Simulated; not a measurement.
Input of the run:

```
crystal:
  lattice:
    - [2.0214525591, 1.1670861791, 9.4414425029]
    - [-2.0214525591, 1.1670861791, 9.4414425029]
    - [0.0, -2.3341723583, 9.4414425028]
  atoms:
    - { symbol: Sr, position: [0.7474761331, 0.7474761331, 0.7474761331] }
    - { symbol: Sr, position: [0.2525238669, 0.2525238669, 0.2525238669] }
    - { symbol: Cu, position: [0.5, 0.5, 0.5] }
    - { symbol: Br, position: [0.0, 0.0, 0.0] }
    - { symbol: O, position: [0.436676695, 0.436676695, 0.436676695] }
    - { symbol: O, position: [0.563323305, 0.563323305, 0.563323305] }
basis:
  ecutwfc: 500
kpoints:
  mp_grid: { grid: [9, 9, 9] }
  band_path:
    path:
      - [[0.0, 0.0, 0.0], [0.5, 0.5, 0.5], [0.82314653, 0.17685347, 0.5]]
      - [[0.5, -0.17685347, 0.17685347], [0.5, 0.0, 0.0], [0.0, 0.0, 0.0], [0.33842673, -0.33842673, 0.0]]
      - [[0.66157327, 0.0, 0.33842673], [0.5, 0.0, 0.5], [0.0, 0.0, 0.0]]
    npoints: 14
hamiltonian:
  xc: r2scan
scf:
  occupations: { method: gaussian, width: 0.02 }
  n_extra_bands: 15
output:
  forces: true
  stress: true
  eigenvalues: true
  populations: true
  dos: { projected: true, de: 0.02, nscf_kmesh: { grid: [14, 14, 14] } }
  bader: true
  write_density: true
  write_potential: true
  elf: true
  volumetric_format: npy
```

Command:
```bash
dft run input.yaml --threads 1 --pin off --max-ram 2560MiB --backend cpu --events-out ev --progress --plain --runs-dir out
```

What does the calculation give for the electronic structure? The path is Γ–T–H2|H0–L–Γ–S0|S2–F–Γ.

A semiconductor. The gap along this path is 2.85 eV, from the valence-band top at L to the conduction-band bottom at Γ; the smallest direct gap, at L, is only slightly larger at 2.88 eV. The top valence level at L is a single band, not degenerate (spin aside). The next level lies only 0.13 eV lower. The top valence band spans 0.3 eV and the lowest conduction band 0.8 eV. The direct gaps are 3.11 eV at Γ, 2.88 eV at L and 3.77 eV at T.

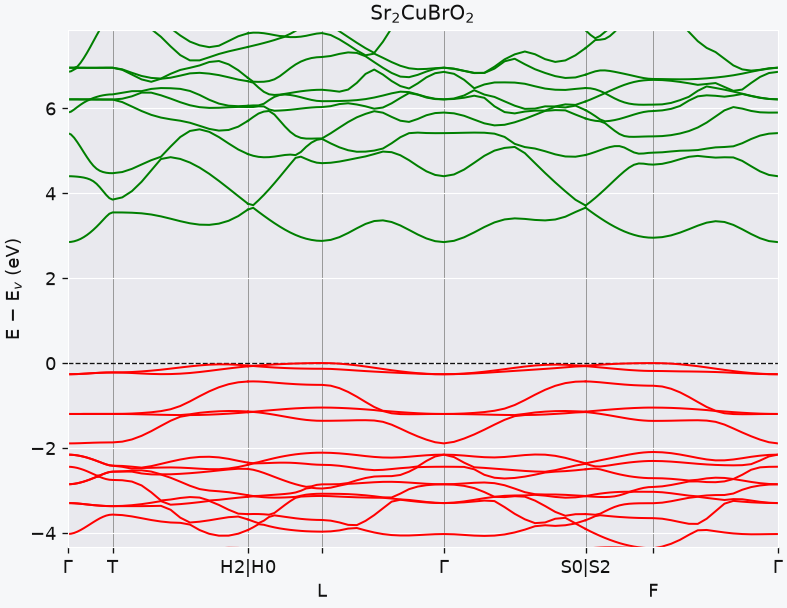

Band structure. Energies are counted from the top of the valence band.

Run time: the r2SCAN single point behind this (6 atoms in its input) took 7.6 min on one thread (processor not recorded). The program was a development build.
